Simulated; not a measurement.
# Magnetic order in a calculation of ZrMnNi

ZrMnNi (space group Imma, No. 74). Collinear spins, PBEsol. Arrows show the moments; their direction in space is only a way to draw them. Other atoms are drawn small. Thin lines mark a cell that repeats in the calculation.

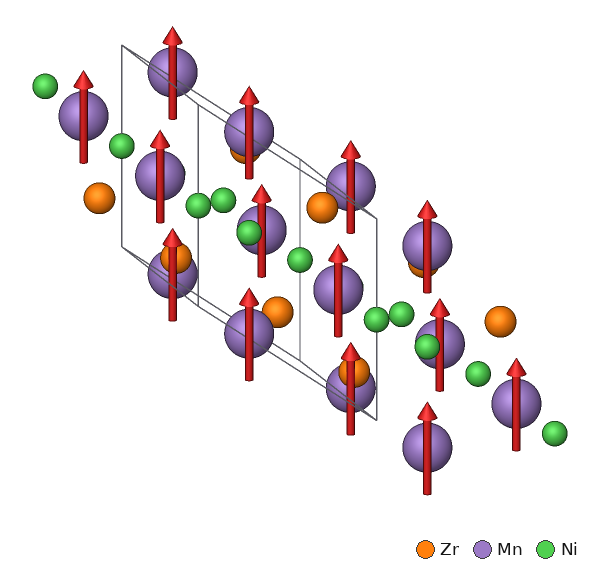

The Mn atoms carry 2.19 μB each, as the program attributes them to the atoms. Weaker moments, up to 0.34 μB on Ni and 0.32 μB on Zr, have no arrow. All Mn moments point the same way: the order is ferromagnetic. Whether this order is the lowest in energy takes runs of other orders to tell.

Measured cost: 57 s on 4 threads of Arm Neoverse V1, shared host (SCF, PBEsol, spin-polarised, ZrMnNi, 6 atoms, k-mesh 10×10×10, cutoff 420 eV).
